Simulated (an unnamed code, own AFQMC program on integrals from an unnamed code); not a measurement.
**CHSi (doublet): quantum Monte Carlo beside coupled cluster, cc-pVDZ**

Aim: compute CHSi (doublet) with auxiliary-field quantum Monte Carlo on the same integrals as coupled cluster, and set the energies side by side.

Program: unnamed code, Gaussian basis, and an in-house AFQMC program on its integrals; all values are calculated. Level of theory: cc-pVDZ, frozen cores. These are calculated values, not measurements.

Plan: PBE (unrestricted); r2SCAN (unrestricted); PBE0 (unrestricted); B3LYP (unrestricted); wB97M-V (unrestricted); B2PLYP (unrestricted); CCSD(T) on UHF; CCSDT(Q) on UHF; CCSDTQ on UHF; CCSD(T) on UHF; CCSD(T) on UHF; PBE (unrestricted); r2SCAN (unrestricted); PBE0 (unrestricted); B3LYP (unrestricted); wB97M-V (unrestricted); B2PLYP (unrestricted); Phaseless AFQMC, CISD trial on UHF; Free-projection AFQMC, single-determinant trial on UHF; CCSD(T) on ROHF; CCSDT(Q) on ROHF; CCSDTQ on ROHF; Phaseless AFQMC, CISD trial on ROHF; Free-projection AFQMC, single-determinant trial on ROHF.

2 further runs of the same task are left out: 2 that didn't finish.

## 1. What is computed

The geometry is a PBE0/def2-TZVP stationary point (not a proven minimum) of the parent state, kept for this charge and spin.

3 atoms, charge 0, spin multiplicity 2.

Atoms are counted from 1 here; the program's logs count them from 0.

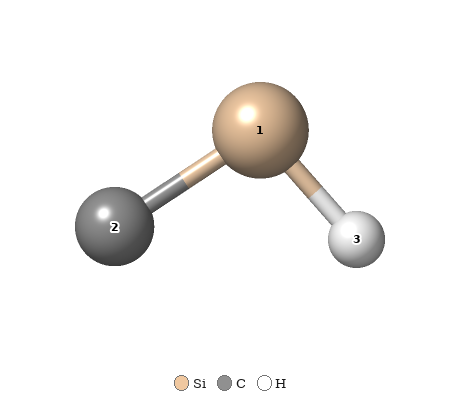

The geometry (silicon light orange, carbon grey, hydrogen white); atoms are numbered from 1 in the order of the file.

## 2. PBE (unrestricted)

The input, in.yaml:

```yaml
crystal:
  periodic: [false, false, false]
  atoms:
    - {symbol: Si, position_ang: [0.000000, -0.083231, 0.527232]}
    - {symbol: C, position_ang: [0.000000, 0.076222, -1.305753]}
    - {symbol: H, position_ang: [0.000000, 1.410897, 0.868536]}
basis:
  gaussian: {orbitals: cc-pVDZ}
magnetization: {spin_polarized: true, initial_magnetization: 1}
hamiltonian: {xc: {name: PBE}}
output: {orbitals: {seedname: orbitals}}
```

The run is started by

```
dft run in.yaml --threads 1 --pin off --events-out ev --progress --plain --max-ram 5632MiB --backend cpu
```

The log of the run, shortened:

```text
Functional definition: PBE
  name "PBE"
  cite "Perdew, Burke & Ernzerhof, Phys. Rev. Lett. 77, 3865 (1996) doi:10.1103/PhysRevLett.77.3865"
  parent pbe
[...]
361 factors; integrals over basis functions are off by at most 1.1e-3 eV
[...]
mean field -8918.80082253 eV, -327.7598848478 hartree, gradient 5.1e-6 eV, S^2 0.763360; 14 other end points of the search recorded, 0 dependent functions left out
reference -8918.80084771 eV, -327.7598857728 hartree; 11, 10 occupied and 26, 27 virtual orbitals, 361 factors
Total energy: -8918.80084771 eV, -327.7598857728 hartree
```

Run time: 3.4 s. Hardware: 1 thread of AMD EPYC 7R13 (Zen 3), shared host; peak memory 1.6 GiB.

From the report: ⟨S²⟩ of the determinant 0.763 (pure doublet: 0.75).

## 3. r2SCAN (unrestricted)

Edit in.yaml of step 2 so:

```diff
@@ -9,3 +9,2 @@
 magnetization: {spin_polarized: true, initial_magnetization: 1}
-hamiltonian: {xc: {name: PBE}}
-output: {orbitals: {seedname: orbitals}}
+hamiltonian: {xc: {name: r2SCAN}}
```

Same command.

The log of the run, shortened:

```text
Functional definition: r2SCAN
  name "r2SCAN"
  cite "Furness, Kaplan, Ning, Perdew & Sun, J. Phys. Chem. Lett. 11, 8208 (2020) doi:10.1021/acs.jpclett.0c02405"
  cite "Furness, Kaplan, Ning, Perdew & Sun, J. Phys. Chem. Lett. 11, 9248 (2020) doi:10.1021/acs.jpclett.0c03077"
  parent r2scan
[...]
361 factors; integrals over basis functions are off by at most 1.1e-3 eV
[...]
mean field -8922.76853843 eV, -327.9056957176 hartree, gradient 3.0e-6 eV, S^2 1.209733; 15 other end points of the search recorded, 0 dependent functions left out
reference -8922.76854639 eV, -327.9056960101 hartree; 11, 10 occupied and 26, 27 virtual orbitals, 361 factors
Total energy: -8922.76854639 eV, -327.9056960101 hartree
```

It took 7 s on 1 thread of AMD EPYC 7R13 (Zen 3), shared host; peak memory 1.6 GiB.

From the report: ⟨S²⟩ of the determinant 1.210 (pure doublet: 0.75).

## 4. PBE0 (unrestricted)

Edit in.yaml of step 3 so:

```diff
@@ -9,2 +9,3 @@
 magnetization: {spin_polarized: true, initial_magnetization: 1}
-hamiltonian: {xc: {name: r2SCAN}}
+hamiltonian: {xc: {name: PBE0}}
+output: {orbitals: {seedname: orbitals}}
```

Same command.

The log of the run, shortened:

```text
Functional definition: PBE0
  name "PBE0"
  cite "Adamo & Barone, J. Chem. Phys. 110, 6158 (1999) doi:10.1063/1.478522"
  cite "Perdew, Burke & Ernzerhof, Phys. Rev. Lett. 77, 3865 (1996) doi:10.1103/PhysRevLett.77.3865"
  parent pbe
[...]
361 factors; integrals over basis functions are off by at most 1.1e-3 eV
[...]
mean field -8919.39087030 eV, -327.7815687031 hartree, gradient 9.2e-6 eV, S^2 1.210399; 10 other end points of the search recorded, 0 dependent functions left out
reference -8919.39088873 eV, -327.7815693807 hartree; 11, 10 occupied and 26, 27 virtual orbitals, 361 factors
Total energy: -8919.39088873 eV, -327.7815693807 hartree
```

Wall time 4.1 s (1 thread of AMD EPYC 7R13 (Zen 3), shared host); peak memory 1.6 GiB.

From the report: ⟨S²⟩ of the determinant 1.210 (pure doublet: 0.75).

## 5. B3LYP (unrestricted)

Edit in.yaml of step 4 so:

```diff
@@ -9,3 +9,2 @@
 magnetization: {spin_polarized: true, initial_magnetization: 1}
-hamiltonian: {xc: {name: PBE0}}
-output: {orbitals: {seedname: orbitals}}
+hamiltonian: {xc: {name: B3LYP}}
```

Launched as before.

The log of the run, shortened:

```text
Functional definition: B3LYP
  name "B3LYP"
  cite "Stephens, Devlin, Chabalowski & Frisch, J. Phys. Chem. 98, 11623 (1994) doi:10.1021/j100096a001"
  cite "Becke, Phys. Rev. A 38, 3098 (1988) doi:10.1103/PhysRevA.38.3098"
  cite "Lee, Yang & Parr, Phys. Rev. B 37, 785 (1988) doi:10.1103/PhysRevB.37.785"
  cite "Vosko, Wilk & Nusair, Can. J. Phys. 58, 1200 (1980) doi:10.1139/p80-159"
[...]
361 factors; integrals over basis functions are off by at most 1.1e-3 eV
[...]
mean field -8924.72513292 eV, -327.9775992387 hartree, gradient 7.5e-6 eV, S^2 1.060563; 9 other end points of the search recorded, 0 dependent functions left out
reference -8924.72530911 eV, -327.9776057138 hartree; 11, 10 occupied and 26, 27 virtual orbitals, 361 factors
Total energy: -8924.72530911 eV, -327.9776057138 hartree
```

Wall time 2.8 s (1 thread of AMD EPYC 7R13 (Zen 3), shared host); peak memory 1.6 GiB.

From the report: ⟨S²⟩ of the determinant 1.061 (pure doublet: 0.75).

## 6. wB97M-V (unrestricted)

Edit in.yaml of step 5 so:

```diff
@@ -9,2 +9,3 @@
 magnetization: {spin_polarized: true, initial_magnetization: 1}
-hamiltonian: {xc: {name: B3LYP}}
+hamiltonian: {xc: {name: wB97M-V}}
+output: {orbitals: {seedname: orbitals}}
```

Launched as before.

The log of the run, shortened:

```text
Functional definition: wB97M-V
  name "wB97M-V"
  cite "Mardirossian & Head-Gordon, J. Chem. Phys. 144, 214110 (2016) doi:10.1063/1.4952647"
  cite "Becke, J. Chem. Phys. 107, 8554 (1997) doi:10.1063/1.475007"
  cite "Vydrov & Van Voorhis, J. Chem. Phys. 133, 244103 (2010) doi:10.1063/1.3521275"
  # Of w^i u^j: cxij and so on, Table III.
[...]
  gx(w, u) = 1 - cx + cx01*u + cx10*w
[...]
361 factors; integrals over basis functions are off by at most 1.1e-3 eV
122 factors; integrals over basis functions are off by at most 1.6e-5 eV
[...]
mean field -8923.07774158 eV, -327.9170587237 hartree, gradient 1.6e-6 eV, S^2 0.812412; 5 other end points of the search recorded, 0 dependent functions left out
reference -8923.07777012 eV, -327.9170597726 hartree; 11, 10 occupied and 26, 27 virtual orbitals, 361 factors
Total energy: -8923.07777012 eV, -327.9170597726 hartree
```

Wall time 9.5 s (1 thread of AMD EPYC 7R13 (Zen 3), shared host); peak memory 1.6 GiB.

From the report: ⟨S²⟩ of the determinant 0.812 (pure doublet: 0.75).

## 7. B2PLYP (unrestricted)

Edit in.yaml of step 6 so:

```diff
@@ -9,3 +9,3 @@
 magnetization: {spin_polarized: true, initial_magnetization: 1}
-hamiltonian: {xc: {name: wB97M-V}}
-output: {orbitals: {seedname: orbitals}}
+hamiltonian: {xc: {name: B2PLYP}}
+correlation: {electrons: outside_noble_gas}
```

Same command.

The log of the run, shortened:

```text
Functional definition: B2PLYP
  name "B2PLYP"
  cite "Grimme, J. Chem. Phys. 124, 034108 (2006) doi:10.1063/1.2148954"
  cite "Becke, Phys. Rev. A 38, 3098 (1988) doi:10.1103/PhysRevA.38.3098"
  cite "Lee, Yang & Parr, Phys. Rev. B 37, 785 (1988) doi:10.1103/PhysRevB.37.785"
[...]
361 factors; integrals over basis functions are off by at most 1.1e-3 eV
[...]
mean field -8917.95385373 eV, -327.7287593182 hartree, gradient 4.3e-6 eV, S^2 1.359550; 11 other end points of the search recorded, 0 dependent functions left out
6 core orbitals not correlated: weight in the atoms' cores, before any rotation towards them, 1.000 or more for the frozen orbitals, at most 0.000 for the correlated occupied ones
reference -8917.95396393 eV, -327.7287633683 hartree; 5, 4 occupied and 26, 27 virtual orbitals, 361 factors
second order -5.48338546 eV of doubles, -0.00000000 eV of singles
Total energy: -8919.43447801 eV, -327.7831712570 hartree
```

Run time: 6 s. Hardware: 1 thread of AMD EPYC 7R13 (Zen 3), shared host; peak memory 1.6 GiB.

From the report: ⟨S²⟩ of the determinant 1.360 (pure doublet: 0.75). The determinant is far from a pure spin state, so its energy mixes those of several spin states (harmless only where they are near-degenerate, as at dissociation).

## 8. CCSD(T) on UHF

Edit in.yaml of step 7 so:

```diff
@@ -9,3 +9,2 @@
 magnetization: {spin_polarized: true, initial_magnetization: 1}
-hamiltonian: {xc: {name: B2PLYP}}
-correlation: {electrons: outside_noble_gas}
+correlation: {method: ccsd_t, electrons: outside_noble_gas, hamiltonian_folder: ham}
```

The run is started by

```
dft run in.yaml --threads 1 --pin off --events-out ev --progress --plain --max-ram 16896MiB --backend cuda --devices 0, --max-vram 18GiB
```

The log of the run, shortened:

```text
Functional definition: HF
  name "HF"
  cite "Fock, Z. Phys. 61, 126 (1930) doi:10.1007/BF01340294"
  parent pbe
[...]
361 factors; integrals over basis functions are off by at most 1.1e-3 eV
[...]
mean field -8903.14312914 eV, -327.1844752288 hartree, gradient 2.8e-6 eV, S^2 2.305337; 22 other end points of the search recorded, 0 dependent functions left out
[...]
6 core orbitals not correlated: weight in the atoms' cores, before any rotation towards them, 1.000 or more for the frozen orbitals, at most 0.000 for the correlated occupied ones
reference -8902.38015199 eV, -327.1564363355 hartree; 5, 4 occupied and 26, 27 virtual orbitals, 361 factors
second order -4.22264668 eV of doubles, -0.00000000 eV of singles
cycle   1  -5.93276453 eV  change   -5.1e-7 eV  update   4.1e-6
perturbative correction -0.43264721 eV, -0.0158994917 hartree
Total energy: -8908.74556372 eV, -327.3903609021 hartree
```

It took 41 s on 1 × NVIDIA H100 80GB HBM3 with 1 thread of AMD EPYC 7R13 (Zen 3), shared host; peak host memory 1.6 GiB.

From the report: ⟨S²⟩ of the determinant 1.504 (pure doublet: 0.75); correlation -6.3654 eV; T1 0.117; largest double amplitude 0.17. The determinant is far from a pure spin state, so its energy mixes those of several spin states (harmless only where they are near-degenerate, as at dissociation).

This run also writes the integrals to the folder ham.

## 9. CCSDT(Q) on UHF

Edit in.yaml of step 8 so:

```diff
@@ -9,2 +9,2 @@
 magnetization: {spin_polarized: true, initial_magnetization: 1}
-correlation: {method: ccsd_t, electrons: outside_noble_gas, hamiltonian_folder: ham}
+correlation: {method: ccsdt_q, electrons: outside_noble_gas}
```

Same command.

The log of the run, shortened:

```text
Functional definition: HF
  name "HF"
  cite "Fock, Z. Phys. 61, 126 (1930) doi:10.1007/BF01340294"
  parent pbe
[...]
699 factors; integrals over basis functions are off by at most 2.3e-7 eV
[...]
mean field -8903.14317455 eV, -327.1844768974 hartree, gradient 2.8e-6 eV, S^2 2.305338; 22 other end points of the search recorded, 0 dependent functions left out
[...]
reference -8902.38019751 eV, -327.1564380085 hartree; 5, 4 occupied and 26, 27 virtual orbitals, 699 factors
second order -4.22266282 eV of doubles, -0.00000000 eV of singles
cycle   1  -4.88179395 eV  change   -6.6e-1 eV  update   1.3e-1
[...]
cycle  37  -6.45495599 eV  change    3.0e-7 eV  update   2.0e-7
perturbative correction -0.07896308 eV, -0.0029018398 hartree
Total energy: -8908.91411659 eV, -327.3965551056 hartree
```

Wall time 47 s (1 × NVIDIA H100 80GB HBM3 with 1 thread of AMD EPYC 7R13 (Zen 3), shared host); peak host memory 1.6 GiB.

From the report: ⟨S²⟩ of the determinant 1.504 (pure doublet: 0.75); correlation -6.5339 eV; T1 0.135; largest double amplitude 0.22. The determinant is far from a pure spin state, so its energy mixes those of several spin states (harmless only where they are near-degenerate, as at dissociation).

## 10. CCSDTQ on UHF

Edit in.yaml of step 9 so:

```diff
@@ -9,2 +9,2 @@
 magnetization: {spin_polarized: true, initial_magnetization: 1}
-correlation: {method: ccsdt_q, electrons: outside_noble_gas}
+correlation: {method: ccsdtq, electrons: outside_noble_gas}
```

Launched as before.

The log of the run, shortened:

```text
Functional definition: HF
  name "HF"
  cite "Fock, Z. Phys. 61, 126 (1930) doi:10.1007/BF01340294"
  parent pbe
[...]
699 factors; integrals over basis functions are off by at most 2.3e-7 eV
[...]
mean field -8903.14317455 eV, -327.1844768974 hartree, gradient 2.8e-6 eV, S^2 2.305338; 22 other end points of the search recorded, 0 dependent functions left out
[...]
6 core orbitals not correlated: weight in the atoms' cores, before any rotation towards them, 1.000 or more for the frozen orbitals, at most 0.000 for the correlated occupied ones
reference -8902.38019751 eV, -327.1564380085 hartree; 5, 4 occupied and 26, 27 virtual orbitals, 699 factors
second order -4.22266282 eV of doubles, -0.00000000 eV of singles
cycle   1  -4.88179395 eV  change   -6.6e-1 eV  update   1.3e-1
[...]
cycle  42  -6.48909169 eV  change   -1.7e-7 eV  update   3.1e-7
Total energy: -8908.86928920 eV, -327.3949077295 hartree
```

Wall time 1.8 min (1 × NVIDIA H100 80GB HBM3 with 1 thread of AMD EPYC 7R13 (Zen 3), shared host); peak host memory 1.6 GiB.

From the report: ⟨S²⟩ of the determinant 1.504 (pure doublet: 0.75); correlation -6.4891 eV; T1 0.135; largest double amplitude 0.22. The determinant is far from a pure spin state, so its energy mixes those of several spin states (harmless only where they are near-degenerate, as at dissociation).

## 11. CCSD(T) on UHF

Edit in.yaml of step 10 so:

```diff
@@ -7,4 +7,4 @@
 basis:
-  gaussian: {orbitals: cc-pVDZ}
+  gaussian: {orbitals: def2-TZVPP}
 magnetization: {spin_polarized: true, initial_magnetization: 1}
-correlation: {method: ccsdtq, electrons: outside_noble_gas}
+correlation: {method: ccsd_t, electrons: outside_noble_gas}
```

The command is unchanged.

The log of the run, shortened:

```text
Functional definition: HF
  name "HF"
  cite "Fock, Z. Phys. 61, 126 (1930) doi:10.1007/BF01340294"
  parent pbe
[...]
520 factors; integrals over basis functions are off by at most 1.3e-3 eV
[...]
mean field -8903.60207937 eV, -327.2013413385 hartree, gradient 1.9e-6 eV, S^2 2.325049; 21 other end points of the search recorded, 0 dependent functions left out
[...]
6 core orbitals not correlated: weight in the atoms' cores, before any rotation towards them, 1.000 or more for the frozen orbitals, at most 0.000 for the correlated occupied ones
reference -8902.84243751 eV, -327.1734250153 hartree; 5, 4 occupied and 76, 77 virtual orbitals, 520 factors
second order -5.15167067 eV of doubles, -0.00000000 eV of singles
cycle   1  -6.81385518 eV  change    4.5e-7 eV  update   8.3e-6
perturbative correction -0.55167056 eV, -0.0202735190 hartree
Total energy: -8910.20796325 eV, -327.4441030934 hartree
```

Wall time 76 s (1 × NVIDIA H100 80GB HBM3 with 1 thread of AMD EPYC 7R13 (Zen 3), shared host); peak host memory 1.6 GiB.

From the report: ⟨S²⟩ of the determinant 1.547 (pure doublet: 0.75); correlation -7.3655 eV; T1 0.116; largest double amplitude 0.14. The determinant is far from a pure spin state, so its energy mixes those of several spin states (harmless only where they are near-degenerate, as at dissociation).

## 12. CCSD(T) on UHF

Edit in.yaml of step 11 so:

```diff
@@ -7,3 +7,3 @@
 basis:
-  gaussian: {orbitals: def2-TZVPP}
+  gaussian: {orbitals: "def2-QZVPP.json"}
 magnetization: {spin_polarized: true, initial_magnetization: 1}
```

The command is unchanged.

The log of the run, shortened:

```text
Functional definition: HF
  name "HF"
  cite "Fock, Z. Phys. 61, 126 (1930) doi:10.1007/BF01340294"
  parent pbe
[...]
933 factors; integrals over basis functions are off by at most 9.8e-4 eV
[...]
mean field -8903.86915513 eV, -327.2111561919 hartree, gradient 1.7e-6 eV, S^2 2.326325; 20 other end points of the search recorded, 0 dependent functions left out
[...]
6 core orbitals not correlated: weight in the atoms' cores, before any rotation towards them, 1.000 or more for the frozen orbitals, at most 0.000 for the correlated occupied ones
reference -8903.11669285 eV, -327.1835037131 hartree; 5, 4 occupied and 146, 147 virtual orbitals, 933 factors
second order -5.52454246 eV of doubles, -0.00000000 eV of singles
cycle   1  -7.10194111 eV  change    5.1e-9 eV  update   8.8e-6
perturbative correction -0.58871138 eV, -0.0216347443 hartree
Total energy: -8910.80734535 eV, -327.4661299794 hartree
```

Wall time 54 s (1 × NVIDIA H100 80GB HBM3 with 1 thread of AMD EPYC 7R13 (Zen 3), shared host); peak host memory 1.6 GiB.

From the report: ⟨S²⟩ of the determinant 1.551 (pure doublet: 0.75); correlation -7.6907 eV; T1 0.116; largest double amplitude 0.13. The determinant is far from a pure spin state, so its energy mixes those of several spin states (harmless only where they are near-degenerate, as at dissociation).

## 13. PBE (unrestricted)

Edit in.yaml of step 12 so:

```diff
@@ -7,4 +7,5 @@
 basis:
-  gaussian: {orbitals: "def2-QZVPP.json"}
+  gaussian: {orbitals: def2-TZVP}
 magnetization: {spin_polarized: true, initial_magnetization: 1}
-correlation: {method: ccsd_t, electrons: outside_noble_gas}
+hamiltonian: {xc: {name: PBE}}
+output: {orbitals: {seedname: orbitals}}
```

The run is started by

```
dft run in.yaml --threads 1 --pin off --events-out ev --progress --plain --max-ram 5632MiB --backend cpu
```

The log of the run, shortened:

```text
Functional definition: PBE
  name "PBE"
  cite "Perdew, Burke & Ernzerhof, Phys. Rev. Lett. 77, 3865 (1996) doi:10.1103/PhysRevLett.77.3865"
  parent pbe
[...]
476 factors; their error is unknown
[...]
mean field -8919.29262288 eV, -327.7779581771 hartree, gradient 7.5e-6 eV, S^2 0.874815; 18 other end points of the search recorded, 0 dependent functions left out
reference -8919.29265295 eV, -327.7779592821 hartree; 11, 10 occupied and 63, 64 virtual orbitals, 476 factors
Total energy: -8919.29265295 eV, -327.7779592821 hartree
```

It took 8.5 s on 1 thread of AMD EPYC 7R13 (Zen 3), shared host; peak memory 1.6 GiB.

From the report: ⟨S²⟩ of the determinant 0.875 (pure doublet: 0.75).

## 14. r2SCAN (unrestricted)

Edit in.yaml of step 13 so:

```diff
@@ -9,3 +9,2 @@
 magnetization: {spin_polarized: true, initial_magnetization: 1}
-hamiltonian: {xc: {name: PBE}}
-output: {orbitals: {seedname: orbitals}}
+hamiltonian: {xc: {name: r2SCAN}}
```

The command is unchanged.

The log of the run, shortened:

```text
Functional definition: r2SCAN
  name "r2SCAN"
  cite "Furness, Kaplan, Ning, Perdew & Sun, J. Phys. Chem. Lett. 11, 8208 (2020) doi:10.1021/acs.jpclett.0c02405"
  cite "Furness, Kaplan, Ning, Perdew & Sun, J. Phys. Chem. Lett. 11, 9248 (2020) doi:10.1021/acs.jpclett.0c03077"
  parent r2scan
[...]
476 factors; their error is unknown
[...]
mean field -8923.25502023 eV, -327.9235735939 hartree, gradient 1.0e-5 eV, S^2 1.287285; 19 other end points of the search recorded, 0 dependent functions left out
reference -8923.25503137 eV, -327.9235740035 hartree; 11, 10 occupied and 63, 64 virtual orbitals, 476 factors
Total energy: -8923.25503137 eV, -327.9235740035 hartree
```

Run time: 23 s. Hardware: 1 thread of AMD EPYC 7R13 (Zen 3), shared host; peak memory 1.6 GiB.

From the report: ⟨S²⟩ of the determinant 1.287 (pure doublet: 0.75). The determinant is far from a pure spin state, so its energy mixes those of several spin states (harmless only where they are near-degenerate, as at dissociation).

## 15. PBE0 (unrestricted)

Edit in.yaml of step 14 so:

```diff
@@ -9,2 +9,3 @@
 magnetization: {spin_polarized: true, initial_magnetization: 1}
-hamiltonian: {xc: {name: r2SCAN}}
+hamiltonian: {xc: {name: PBE0}}
+output: {orbitals: {seedname: orbitals}}
```

Launched as before.

The log of the run, shortened:

```text
Functional definition: PBE0
  name "PBE0"
  cite "Adamo & Barone, J. Chem. Phys. 110, 6158 (1999) doi:10.1063/1.478522"
  cite "Perdew, Burke & Ernzerhof, Phys. Rev. Lett. 77, 3865 (1996) doi:10.1103/PhysRevLett.77.3865"
  parent pbe
[...]
492 factors; their error is unknown
[...]
mean field -8919.85922914 eV, -327.7987805733 hartree, gradient 6.5e-6 eV, S^2 1.242673; 10 other end points of the search recorded, 0 dependent functions left out
reference -8919.85925216 eV, -327.7987814191 hartree; 11, 10 occupied and 63, 64 virtual orbitals, 492 factors
Total energy: -8919.85925216 eV, -327.7987814191 hartree
```

Run time: 7 s. Hardware: 1 thread of AMD EPYC 7R13 (Zen 3), shared host; peak memory 1.6 GiB.

From the report: ⟨S²⟩ of the determinant 1.243 (pure doublet: 0.75).

## 16. B3LYP (unrestricted)

Edit in.yaml of step 15 so:

```diff
@@ -9,3 +9,2 @@
 magnetization: {spin_polarized: true, initial_magnetization: 1}
-hamiltonian: {xc: {name: PBE0}}
-output: {orbitals: {seedname: orbitals}}
+hamiltonian: {xc: {name: B3LYP}}
```

The command is unchanged.

The log of the run, shortened:

```text
Functional definition: B3LYP
  name "B3LYP"
  cite "Stephens, Devlin, Chabalowski & Frisch, J. Phys. Chem. 98, 11623 (1994) doi:10.1021/j100096a001"
  cite "Becke, Phys. Rev. A 38, 3098 (1988) doi:10.1103/PhysRevA.38.3098"
  cite "Lee, Yang & Parr, Phys. Rev. B 37, 785 (1988) doi:10.1103/PhysRevB.37.785"
  cite "Vosko, Wilk & Nusair, Can. J. Phys. 58, 1200 (1980) doi:10.1139/p80-159"
[...]
485 factors; their error is unknown
[...]
mean field -8925.26803177 eV, -327.9975504036 hartree, gradient 4.9e-6 eV, S^2 1.090353; 9 other end points of the search recorded, 0 dependent functions left out
reference -8925.26822892 eV, -327.9975576486 hartree; 11, 10 occupied and 63, 64 virtual orbitals, 485 factors
Total energy: -8925.26822892 eV, -327.9975576486 hartree
```

It took 11 s on 1 thread of AMD EPYC 7R13 (Zen 3), shared host; peak memory 1.6 GiB.

From the report: ⟨S²⟩ of the determinant 1.090 (pure doublet: 0.75).

(Continued in part 2 of 2.)
